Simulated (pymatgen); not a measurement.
# Indexing a cubic powder pattern

A cubic substance gives the powder pattern below with Cu Kα radiation (1.5418 Å). The first six lines stand at 2θ = 37.81°, 44.66°, 46.76°, 54.54°, 68.27° and 73.06°. What is the lattice, and how long is the edge of its cell?

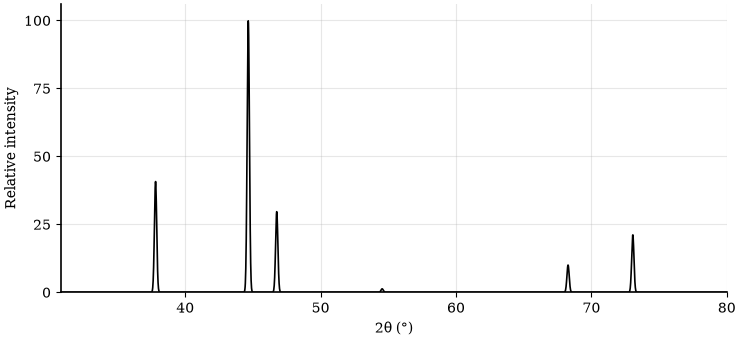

**Answer.**

For a cubic cell sin² θ = λ²(h² + k² + l²)/(4a²), so the values of sin² θ stand to each other as sums of three squares. Divided by the first they become whole only when multiplied by 8:

```
2θ (°)   sin² θ  ratio to the first  × 8  hkl  a (Å)
 37.81  0.10498               1.000    8  220  6.730
 44.66  0.14435               1.375   11  311  6.730
 46.76  0.15747               1.500   12  222  6.730
 54.54  0.20993               2.000   16  400  6.730
 68.27  0.31488               3.000   24  422  6.730
 73.06  0.35431               3.375   27  511  6.730
```

The sums 8, 11, 12, 16, 24, 27 belong to indices that are all even or all odd ((220), (311), (222), (400), (422), (511)), which marks a face-centred lattice. Each line then gives a = λ√(h² + k² + l²)/(2 sin θ); the mean is 6.730 Å. The lines were computed for Ti₂Co (space group Fd3̄m) with a = 6.730 Å. Lines under 0.5 % of the strongest are left out.

Run time: 1.5 s on 1 thread of Arm Neoverse V2, shared host (pymatgen, X-ray powder pattern, Ti2Co).
